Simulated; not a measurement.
**Magnetic state of EuS from several starts**

Does EuS prefer parallel or opposed moments?

Main program and level: unnamed code; PBEsol with U = 4.8 eV on Eu f; plane-wave spin-polarised DFT, collinear, default PAW files, self-consistent single point.

The database entry behind the starting cell differs from later determinations by our own check (0.1 to 0.3 % short, probably kX units), so it need not match the best structure at ambient conditions.

## Step 1: Set-up

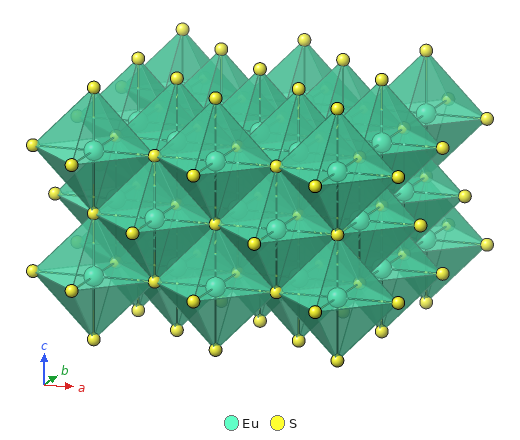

Start, viewed slightly off an axis; europium green, sulfur yellow. 2×2×1 cells are drawn. This picture shows the conventional cell, with its axes. Some periodic images of atoms are drawn too.

## Step 2: Order 1, typed as ferro +

The density is converged from the given moments; the state reached depends on that start.

All moments start parallel, the simplest order.

Input file input.yaml:

```yaml
crystal:
  lattice:
    - [0.0, 2.9785, 2.9785]
    - [2.9785, 0.0, 2.9785]
    - [2.9785, 2.9785, 0.0]
  atoms:
    - { symbol: Eu, position: [0.0, 0.0, 0.0], spin: 7.0 }
    - { symbol: S, position: [0.5, 0.5, 0.5] }
magnetization:
  spin_polarized: true
kpoints:
  mp_grid: { grid: [8, 8, 8] }
hamiltonian:
  xc: pbesol
  hubbard: { sites: [{ species: Eu, l: f, u_eff: 4.8 }] }
scf:
  occupations: { method: fermi_dirac, width: 0.05 }
checkpoint:
  write: ground.run
  compress: false
  write_wavefunctions: false
  write_every: 100000
```

Run with:

```console
> dft run input.yaml --threads 4 --pin off --max-ram 8192MiB --backend cpu --events-out ev --progress --plain --runs-dir out
```

Numbers of over 12 decimals in the logs are rounded to 6 here.

What it wrote:

```text
Eu: projections on atomic orbitals take those of the free atom [Kr 4d10] 4f7 5s2 5p6 5d0 6s2, of charge +0.00 (hamiltonian.pseudopotentials.projection_atoms); the dataset's partial waves leave at most 1.0e-3 of an orbital's norm unspanned inside its sphere
S: projections on atomic orbitals take those of the free atom [Ne] 3s2 3p4, of charge +0.00 (hamiltonian.pseudopotentials.projection_atoms); the dataset's partial waves leave at most 1.6e-7 of an orbital's norm unspanned inside its sphere
Engine: dft, aarch64-unknown-linux-gnu
Pseudopotentials: kind: paw
Pseudopotential: Eu, paw, valence charge 17, recommended cutoff 420 eV (normal), Eu.paw
Pseudopotential: S, paw, valence charge 6, recommended cutoff 420 eV (normal), S.paw
Functional definition: PBEsol
  exchange = pbesol_x
  correlation = pbesol_c
Crystal: 2 atoms, lattice volume = 52.847 Å³
Basis set: ecut = 420 eV, 1037 PW (Γ)
Bands: 22, of which v1, the nominal top of the filled ones, is band 12 counted from 1 (11 counted from 0)
Symmetry: 48 space group operations
Space group: Fm-3m (ITA 225), of the structure as read, at distance tolerance 3.8e-5 Å
Magnetic group: BNS 225.116 (UNI 1618), of the structure as read, at distance tolerance 3.8e-5 Å
k-points: 29 of 512
Non-local potential: Eu, projectors of the file, l = 0: 3, l = 1: 2, l = 2: 2, l = 3: 3
Non-local potential: S, projectors of the file, l = 0: 2, l = 1: 2, l = 2: 2
PAW form: soft (Blöchl's): semilocal exchange-correlation on the pseudo side does not see the compensation charge
PAW frozen core: Eu, regenerated for the run's functional, and the local potential with it (the file was generated under x = pbe(κ = 0.804, μ = 0.219515), c = pbe(β = 0.066725))
PAW frozen core: S, regenerated for the run's functional, and the local potential with it (the file was generated under x = pbe(κ = 0.804, μ = 0.219515), c = pbe(β = 0.066725))
PAW one-centre angular grid: Eu, 590 points (default); XC on 64 Gauss nodes
PAW one-centre angular grid: S, 110 points (default); XC on 64 Gauss nodes
Initial density: superposition of atomic densities (chi_scale 0.1, normalization cell)
Initial wavefunctions: pseudopotential atomic-orbital guess
Functional: x = pbesol(κ = 0.804, μ = 0.123457), c = pbesol(β = 0.046)
SCF iter   1: F=—  HF=-9552.186009 eV  |F-HF|=—  |Δ(HF+E_count)|=         —  Δρ=4.86e-2 (↑4.86e-2 ↓3.32e-2)  dr2=1.56e0  dr2_m=4.59e-1  M=6.971 μB ∫|m|=7.047 μB  β_m=0.30  ethr=3.10e-3  ⟨swp⟩=6.0  Hψ=6371  notcnv=0  defer=3
preconditioner: auto → none  [insulator: Δε(μ)=0.141 eV  Ē_g=14.165 eV  σ=0.050 eV  W_gap=0.61  n_scr=14 (ndim 8)  ℏωp=23.4 eV  f_vac=0.000  D(μ)=0.22/eV (n_scr^D=0)  ε∞_Penn≈3.7]
SCF iter   2: F=—  HF=-9552.279972 eV  |F-HF|=—  |Δ(HF+E_count)|=   9.40e-2  Δρ=2.56e-2 (↑2.56e-2 ↓1.99e-2)  dr2=2.39e-1  dr2_m=1.92e-1  M=6.981 μB ∫|m|=7.073 μB  β_m=0.41  ethr=3.10e-3  ⟨swp⟩=3.1  Hψ=3174  notcnv=0  defer=5
SCF iter   3: F=—  HF=-9553.028660 eV  |F-HF|=—  |Δ(HF+E_count)|=   7.49e-1  Δρ=1.36e-2 (↑1.36e-2 ↓8.31e-3)  dr2=4.98e-2  dr2_m=4.49e-2  M=6.997 μB ∫|m|=7.121 μB  β_m=0.57  ethr=1.04e-3  ⟨swp⟩=2.7  Hψ=2547  notcnv=0
SCF iter   4: F=—  HF=-9553.415539 eV  |F-HF|=—  |Δ(HF+E_count)|=   3.87e-1  Δρ=6.33e-3 (↑6.33e-3 ↓2.26e-3)  dr2=1.50e-2  dr2_m=6.56e-3  M=7.000 μB ∫|m|=7.153 μB  β_m=0.77  ethr=2.17e-4  ⟨swp⟩=3.0  Hψ=2863  notcnv=0
SCF iter   5: F=—  HF=-9553.458972 eV  |F-HF|=—  |Δ(HF+E_count)|=   4.34e-2  Δρ=4.78e-3 (↑4.78e-3 ↓1.31e-3)  dr2=1.71e-2  dr2_m=2.75e-3  M=7.000 μB ∫|m|=7.154 μB  β_m=0.72  ethr=6.51e-5  ⟨swp⟩=2.4  Hψ=2646  notcnv=0
SCF iter   6: F=—  HF=-9553.458225 eV  |F-HF|=—  |Δ(HF+E_count)|=   7.47e-4  Δρ=1.57e-3 (↑1.57e-3 ↓2.77e-4)  dr2=1.31e-3  dr2_m=3.04e-4  M=7.000 μB ∫|m|=7.143 μB  β_m=0.73  ethr=6.51e-5  ⟨swp⟩=3.3  Hψ=3072  notcnv=0
SCF iter   7: F=—  HF=-9553.458940 eV  |F-HF|=—  |Δ(HF+E_count)|=   7.14e-4  Δρ=5.81e-4 (↑5.81e-4 ↓8.54e-5)  dr2=1.64e-4  dr2_m=4.38e-5  M=7.000 μB ∫|m|=7.143 μB  β_m=0.87  ethr=5.70e-6  ⟨swp⟩=2.5  Hψ=2669  notcnv=0
SCF iter   8: F=—  HF=-9553.459035 eV  |F-HF|=—  |Δ(HF+E_count)|=   9.55e-5  Δρ=1.83e-4 (↑1.83e-4 ↓1.31e-5)  dr2=1.57e-5  dr2_m=4.05e-6  M=7.000 μB ∫|m|=7.142 μB  β_m=0.93  ethr=7.13e-7  ⟨swp⟩=2.2  Hψ=2355  notcnv=0
Initial density: handed on by an earlier stage of this run
iter 1 solved again at ethr=1.11e-7 eV; its pass at ethr=4.35e-6 eV (dr2=2.55e-5 eV) is discarded
SCF iter   1: F=—  HF=-9553.459046 eV  |F-HF|=—  |Δ(HF+E_count)|=         —  Δρ=7.36e-5 (↑7.36e-5 ↓1.45e-5)  dr2=2.84e-6  dr2_m=6.62e-7  M=7.000 μB ∫|m|=7.142 μB  ethr=1.11e-7  ⟨swp⟩=2.0  Hψ=10213  notcnv=0
iteration 1: the SCF starts in the orbital order of the open f shells that the search before it chose, by its bands or by converging an SCF in each of two, with that order's moments; no other order was found more than 0.2 meV higher (one found slightly lower counts as degenerate)
preconditioner: auto → none  [insulator: Δε(μ)=0.310 eV  Ē_g=13.815 eV  σ=0.050 eV  W_gap=0.91  n_scr=14 (ndim 8)  ℏωp=23.4 eV  f_vac=0.000  D(μ)=0.01/eV (n_scr^D=0)  ε∞_Penn≈3.9]
SCF iter   2: F=—  HF=-9553.459050 eV  |F-HF|=—  |Δ(HF+E_count)|=   3.98e-6  Δρ=1.17e-4 (↑1.17e-4 ↓2.44e-5)  dr2=1.04e-5  dr2_m=1.20e-6  M=7.000 μB ∫|m|=7.142 μB  β_m=0.30  ethr=1.24e-8  ⟨swp⟩=2.1  Hψ=1949  notcnv=0
SCF iter   3: F=—  HF=-9553.459047 eV  |F-HF|=—  |Δ(HF+E_count)|=   3.61e-6  Δρ=1.59e-5 (↑1.59e-5 ↓5.07e-6)  dr2=9.53e-8  dr2_m=3.89e-8  M=7.000 μB ∫|m|=7.142 μB  β_m=0.29  ethr=4.35e-10  ⟨swp⟩=3.4  Hψ=5682  notcnv=0
SCF iter   4: F=-9553.459047 eV  HF=-9553.459047 eV  |F-HF|=8.90e-9  |Δ(HF+E_count)|=   2.90e-8  Δρ=4.55e-6 (↑4.55e-6 ↓3.84e-6)  dr2=1.71e-9  dr2_m=6.85e-9  M=7.000 μB ∫|m|=7.142 μB  ethr=4.14e-10  ⟨swp⟩=3.2  Hψ=3191  notcnv=0
SCF 1 converged in 4 iterations: F = -9553.459047 eV  dr2 = 1.71e-9
  greatest PAW one-centre occupation: 1.000 electrons in one spin orbital (limit 2), on the Eu atom at site 0 (counted from 0), in its partial waves of l = 0
SCF converged after 12 iterations (8 of them in the search for the orbital order of the open f shells)
Magnetization: 7.0000 μB (15.0000 up, 8.0000 down)
Absolute magnetization: 7.1420 μB (∫|ρ↑−ρ↓|, with the PAW one-centre terms)
Spin contamination: 0.0098 ħ² per cell (⟨S²⟩ above its minimum at these occupations)
Per-site moments (μB) at R_I (Å): [(6.850475, 1.22863125), (-0.066921, 1.22863125)]
Free energy (F): -9553.459047 eV
Harris-Foulkes:  -9553.459047 eV  (|F-HF|=8.90e-9)
Internal energy: -9553.458894 eV  (E = F + TS)
E sigma→0 (E₀):  -9553.458970 eV
Entropy (-TS):   -0.000153 eV (-0.077 meV/atom)
Fermi energy:    9.275467 eV
--- Per-component energies (eV) ---
  E_band       = -17.920298
  E_kinetic    = 458.000491
  E_local      = -2165.550720  (includes V_loc(G=0)·N_el)
  E_nonlocal   = 510.370916
  E_hartree    = 859.697736
  E_xc         = -272.087161
  E_vxc        = -289.817168  (∫ρ·V_xc dr)
  E_hubbard    = 0.136760  (on-site DFT+U / exact-exchange correction)
  E_vhub       = -16.460390  (the Hubbard potential's part of the band-sum identity)
  E_paw        = -6875.031015  (= ΣΔE_a)
  E_vpaw       = -233.858692  (= ΣTr[D̂ρ^β])
  E_aug_tail   = 0.000001  (compensation charges beyond the density's cutoff)
  E_ewald      = -2069.644683
  E_core_change = 0.648780  (= ΣΔE_core)
  E_smearing   = -0.000153  (= −TS)
  E_closure    = 0.000000  (closes the sum)
  Σ components = -9553.459047   (vs F -9553.459047, Δ=0.00e0)
--- Band table (eV; the first three rows and the last of 58) ---
  k-point 0 ↑: bands = [... 8 lower, 8.1456, 8.3499, 8.3499, 8.3499, 9.1284, 9.1284, 9.1284, 11.0096, ... 6 higher]
  k-point 1 ↑: bands = [... 8 lower, 8.1555, 8.3239, 8.3239, 8.3507, 8.7927, 8.8872, 8.8872, 11.3536, ... 6 higher]
  k-point 2 ↑: bands = [... 8 lower, 8.1754, 8.2684, 8.2684, 8.3526, 8.4900, 8.5460, 8.5460, 11.6895, ... 6 higher]
  k-point 28 ↓: bands = [... 8 lower, 12.5508, 12.5508, 14.5665, 15.1724, 16.3715, 17.4751, 17.4751, 17.7140, ... 6 higher]
Occupation matrices written to <dir>
```

The job ended after 4 s (4 threads of Arm Neoverse V2, shared host; peak memory 0.41 GiB).

The column dr2 measures how far the density is from self-consistency, as an energy; F and HF (Harris–Foulkes) agree once it is small.

Site moment by atom:

| atom | site moment (μB) |
| --- | --- |
| Eu1 | 6.85 |
| S2 | -0.07 |

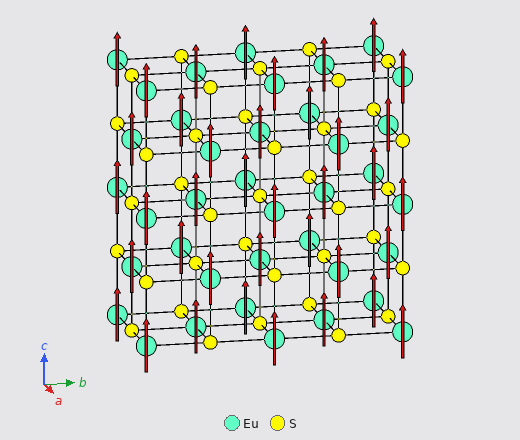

Site moment as arrows, the longest 6.85 μB. Up and down stand for the sign. Arrows give size and sign along the axis of quantisation, drawn up and down the page. 1×2×2 conventional cells are drawn. Some periodic images of atoms are drawn too.

The run ends ferromagnetic, with moments up to 6.85 μB.

## Step 3: Run 2 (antiferro q=(0,1/2,1/2) +−)

Wavevectors q are in fractions of the reciprocal vectors of the first cell as typed.

Opposed moments come next.

The cell is doubled to 4 atoms to hold this order.

input.yaml, the sections that differ from step 2:

```yaml
crystal:
  lattice:
    - [0.0, 2.9785, 2.9785]
    - [5.957, 0.0, 5.957]
    - [5.957, 2.9785, 2.9785]
  atoms:
    - { symbol: Eu, position: [0.0, 0.0, 0.0], spin: 7.0 }
    - { symbol: Eu, position: [0.0, 0.5, 0.0], spin: -7.0 }
    - { symbol: S, position: [0.5, 0.0, 0.5] }
    - { symbol: S, position: [0.5, 0.5, 0.5] }
# magnetization, kpoints, hamiltonian, scf, checkpoint: as in step 2
```

What it wrote:

```text
basis.fft_grid_basis auto: the FFT boxes are laid along the combinations [[1, 0, 0], [0, 1, -1], [-1, 0, 1]] of the cell's own vectors, 4.212, 4.212 and 5.957 Å long. The dense box has 30×30×40 points. Along the cell's own vectors, as sized, it would have 30×60×50, 2.50 times as many. basis.fft_grid_basis: typed keeps the cell's own vectors: state it where this run's energies or levels are differenced outside the engine with another run's, or held beside a run that keeps those vectors.
[...]
Crystal: 4 atoms, lattice volume = 105.695 Å³
Basis set: ecut = 420 eV, 2071 PW (Γ), FFT grids on a1, a2−a3, −a1+a3
Bands: 39, of which v1, the nominal top of the filled ones, is band 23 counted from 1 (22 counted from 0)
Symmetry: 16 space group operations
[...]
k-points: 75 of 512
[...]
Starting magnetic order: antiferromagnet; a translation exchanges its spin sublattices: spin-degenerate at every k-point
[...]
SCF iter   1: F=—  HF=-19104.059772 eV  |F-HF|=—  |Δ(HF+E_count)|=         —  Δρ=4.22e-2 (↑4.22e-2 ↓4.21e-2)  dr2=3.14e0  dr2_m=9.52e-1  M=0.001 μB ∫|m|=13.733 μB  β_m=0.30  ethr=3.10e-3  ⟨swp⟩=6.0  Hψ=23609  notcnv=0  defer=75
[...]
spin=Collinear: Kerker preconditioning applied to the charge; magnetization (m = ρ↑ − ρ↓) channel mixes plain (no charge-response kernel on spin).
SCF iter   2: F=—  HF=-19104.568344 eV  |F-HF|=—  |Δ(HF+E_count)|=   5.09e-1  Δρ=2.81e-2 (↑2.80e-2 ↓2.81e-2)  dr2=1.48e0  dr2_m=4.32e-1  M=-0.000 μB ∫|m|=13.799 μB  β_m=0.52  ethr=3.10e-3  ⟨swp⟩=3.0  Hψ=11989  notcnv=0  defer=3
[...]
SCF iter   1: F=—  HF=-19106.898346 eV  |F-HF|=—  |Δ(HF+E_count)|=         —  Δρ=3.05e-4 (↑3.05e-4 ↓2.46e-4)  dr2=1.90e-4  dr2_m=3.27e-5  M=-0.000 μB ∫|m|=14.078 μB  ethr=4.22e-7  ⟨swp⟩=3.5  Hψ=42940  notcnv=0  defer=2
[...]
spin=Collinear: Resta preconditioning applied to the charge; magnetization (m = ρ↑ − ρ↓) channel mixes plain (no charge-response kernel on spin).
SCF iter   2: F=—  HF=-19106.898630 eV  |F-HF|=—  |Δ(HF+E_count)|=   2.84e-4  Δρ=5.68e-4 (↑5.68e-4 ↓4.04e-4)  dr2=6.96e-4  dr2_m=7.88e-5  M=0.000 μB ∫|m|=14.081 μB  β_m=0.30  ethr=4.12e-7  ⟨swp⟩=3.3  Hψ=12207  notcnv=0
[...]
SCF iter   8: F=-19106.898382 eV  HF=-19106.898382 eV  |F-HF|=1.01e-7  |Δ(HF+E_count)|=   2.38e-8  Δρ=6.32e-6 (↑4.01e-6 ↓6.32e-6)  dr2=7.18e-8  dr2_m=1.05e-8  M=-0.000 μB ∫|m|=14.078 μB  ethr=1.87e-11  ⟨swp⟩=3.0  Hψ=19925  notcnv=0
SCF 1 converged in 8 iterations: F = -19106.898382 eV  dr2 = 7.18e-8
[...]
SCF converged after 16 iterations (8 of them in the search for the orbital order of the open f shells)
an eigenvalue changed by more than its tolerance at an iteration that met the thresholds in force, so the SCF went on 2 times, its first undamped step at iteration 7 of the SCF that gives the result: the last check found none over its tolerance
Magnetization: -0.0000 μB (23.0000 up, 23.0000 down)
Absolute magnetization: 14.0781 μB (∫|ρ↑−ρ↓|, with the PAW one-centre terms)
[...]
Per-site moments (μB) at R_I (Å): [(6.843307, 1.228631), (-6.843346, 1.22863125), (0.023596, 1.22863125), (-0.023589, 1.228631)]
Free energy (F): -19106.898382 eV
[...]
Internal energy: -19106.898368 eV  (E = F + TS)
E sigma→0 (E₀):  -19106.898375 eV
Entropy (-TS):   -0.000013 eV (-0.003 meV/atom)
Fermi energy:    9.319783 eV
[...]
--- Band table (eV; the first three rows and the last of 150) ---
  k-point 0 ↑: bands = [... 19 lower, 8.4630, 8.8119, 8.9341, 8.9341, 9.6551, 11.2251, 11.6690, 11.6690, ... 12 higher]
  k-point 1 ↑: bands = [... 19 lower, 8.4270, 8.6221, 8.6895, 8.7679, 10.1811, 11.6216, 11.9409, 11.9957, ... 12 higher]
  k-point 2 ↑: bands = [... 19 lower, 8.3693, 8.4261, 8.4602, 8.5243, 11.2567, 11.9149, 12.6591, 12.7382, ... 12 higher]
  k-point 74 ↓: bands = [... 19 lower, 8.3196, 8.3511, 8.3605, 8.4753, 12.0235, 12.0235, 12.6974, 12.6974, ... 12 higher]
Occupation matrices written to <dir>
```

Elapsed: 30 s, on 4 threads; peak memory 0.81 GiB.

Site moment by atom:

| atom | site moment (μB) |
| --- | --- |
| Eu1 | 6.84 |
| Eu2 | -6.84 |
| S3 | 0.02 |
| S4 | -0.02 |

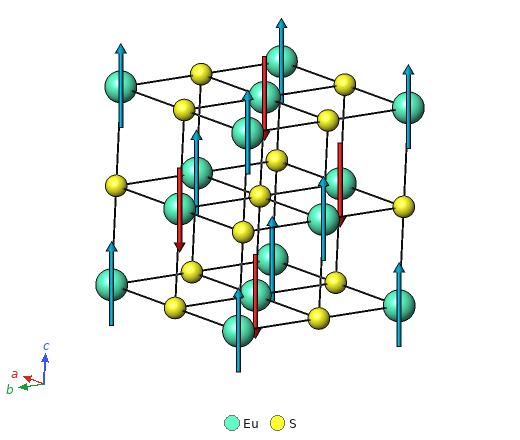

Site moment as arrows, the longest 6.84 μB. Up and down stand for the sign. Arrows give size and sign along the axis of quantisation, drawn up and down the page. The two directions have two colours. Some periodic images of atoms are drawn too.

The run ends antiferromagnetic, with moments up to 6.84 μB, 4.93 meV an atom above the first run in free energy.

## Step 4: Order 3, typed as antiferro q=(0,0,1/2) +−

A self-consistent run from these starting moments shows which magnetic state they lead to.

This order needs a doubled cell of 4 atoms.

This run holds the same structure in another cell (b 8.424 → 4.212 Å, c 7.296 → 8.424 Å, α 30.0 → 60.0°, β 54.7 → 60.0°).

input.yaml, the sections that differ from step 3:

```yaml
crystal:
  lattice:
    - [0.0, 2.9785, 2.9785]
    - [2.9785, 0.0, 2.9785]
    - [5.957, 5.957, 0.0]
  atoms:
    - { symbol: Eu, position: [0.0, 0.0, 0.0], spin: 7.0 }
    - { symbol: Eu, position: [0.0, 0.0, 0.5], spin: -7.0 }
    - { symbol: S, position: [0.5, 0.5, 0.25] }
    - { symbol: S, position: [0.5, 0.5, 0.75] }
# magnetization, kpoints, hamiltonian, scf, checkpoint: as in step 3
```

What it wrote:

```text
[...]
Crystal: 4 atoms, lattice volume = 105.695 Å³
Basis set: ecut = 420 eV, 2093 PW (Γ)
Bands: 39, of which v1, the nominal top of the filled ones, is band 23 counted from 1 (22 counted from 0)
Symmetry: 12 space group operations
[...]
k-points: 65 of 512
[...]
k-point 1 ↑: bands = [... 19 lower, 8.3861, 8.7374, 8.7913, 8.7913, 11.4193, 11.6986, 11.7249, 11.7249, ... 12 higher]
  k-point 2 ↑: bands = [... 19 lower, 8.3861, 8.6265, 8.7051, 8.7051, 11.5765, 11.9108, 11.9108, 12.0655, ... 12 higher]
  k-point 64 ↓: bands = [... 19 lower, 8.3451, 8.3538, 8.3722, 8.3846, 12.2348, 12.6771, 12.6826, 12.7732, ... 12 higher]
Occupation matrices written to <dir>
[key lines of the parts left out:]
SCF converged after 13 iterations (8 of them in the search for the orbital order of the open f shells)
Magnetization: 0.0000 μB (23.0000 up, 23.0000 down)
Free energy (F): -19106.904060 eV
Fermi energy:    9.284716 eV
```

It took 22 s on 4 threads; peak memory 0.76 GiB; 82 s of CPU time.

Site moment by atom:

| atom | site moment (μB) |
| --- | --- |
| Eu1 | 6.85 |
| Eu2 | -6.85 |
| S3 | 0.00 |
| S4 | 0.00 |

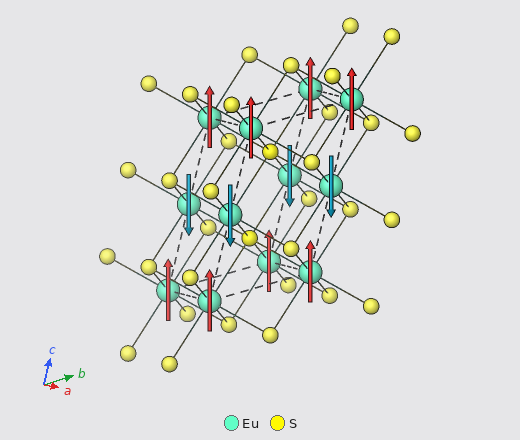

Site moment as arrows, the longest 6.85 μB. Up and down stand for the sign. Arrows give size and sign along the axis of quantisation, drawn up and down the page. The two directions have two colours. Some periodic images of atoms are drawn too.

The run ends antiferromagnetic, with moments up to 6.85 μB, 3.51 meV an atom above the first run in free energy.

## Step 5: Ranking

Lowest of the starts tried; no proof of the ground state. Ranking, by row:

| typed order | final state | order kept | energy over the lowest (meV an atom) | energy (meV a magnetic atom) | largest moment (μB) | net moment (μB a cell) | atoms |
| --- | --- | --- | --- | --- | --- | --- | --- |
| ferro + | ferromagnetic | yes | 0 | 0 | 6.85 | 7 | 2 |
| antiferro q=(0,0,1/2) +- | antiferromagnetic | yes | 3.508 | 7.017 | 6.851 | 0 | 4 |
| antiferro q=(0,1/2,1/2) +- | antiferromagnetic | yes | 4.928 | 9.856 | 6.843 | 0 | 4 |

## Step 6: Do the couplings give these energies?

Couplings from a run on the lowest state (constrained moments), the nearest shells, then any above a tenth of the largest J:

| pair | distance (Å) | mean J (meV) | range within the shell (meV) |
| --- | --- | --- | --- |
| Eu–Eu | 4.21 | 0.600 | 0 |
| Eu–Eu | 5.96 | 0.0356 | 0 |
| Eu–Eu | 7.30 | 0.00365 | 0 |
| Eu–Eu | 8.42 | 0.0111 | 0 |
| Eu–Eu | 9.42 | 0.00369 | 0 |
| Eu–Eu | 10.32 | -3.0e-5 | 0 |

With E = −Σ J e·e over ordered pairs, summed pair by pair out to 11.14 Å, the orders cost (meV a magnetic atom):

| typed order | self-consistent | from the couplings |
| --- | --- | --- |
| ferro + | 0.0 | 0.0 |
| antiferro q=(0,0,1/2) +- | 7.0 | 7.8 |
| antiferro q=(0,1/2,1/2) +- | 9.9 | 9.8 |

## Step 7: What came out

* lowest state found: ferromagnetic (typed ferro +)
* largest site moment in that state: 6.85 μB
* net moment a cell in that state: 7 μB
* next state: antiferromagnetic, 7.02 meV a magnetic atom higher

In words: Of the runs that finished, the ferromagnetic state from the start «ferro +» lies lowest, with moments up to 6.85 μB, 7.0 meV a magnetic atom below the next, an antiferromagnetic state. The moments on Eu change by no more than 1 % between the orders, so they keep their size. The couplings rank the orders as the self-consistent runs do; the largest miss is 0.788 meV, on an order at 7.02 meV.

Caveats: The k meshes of the cells are not all equivalent, which blurs small differences. Only 3 distinct collinear end states were compared; further patterns, canted and longer-period orders are not in the ranking. The cell is a database entry; whether it is the phase that this substance takes at low temperature was not checked, so the results belong to this structure alone. The 4f shell is half filled, so it carries no orbital moment to first order.

[Logs and program files are shortened in this print: banners, set-up blocks, solver, clock and traceback lines can be left out without a mark of their own.]

[Logs are printed without paths, hosts, clocks, repeated set-up lines and the standing remarks that a program may print on its own settings, such as how far it seeks lower states.]

[Hosts, paths, dates, database ids (printed as entryN), source tags and the programs' standing remarks are cut or masked in the printed files.]

[Where a cell is said to come from a database of computed structures, the database is the Materials Project.]
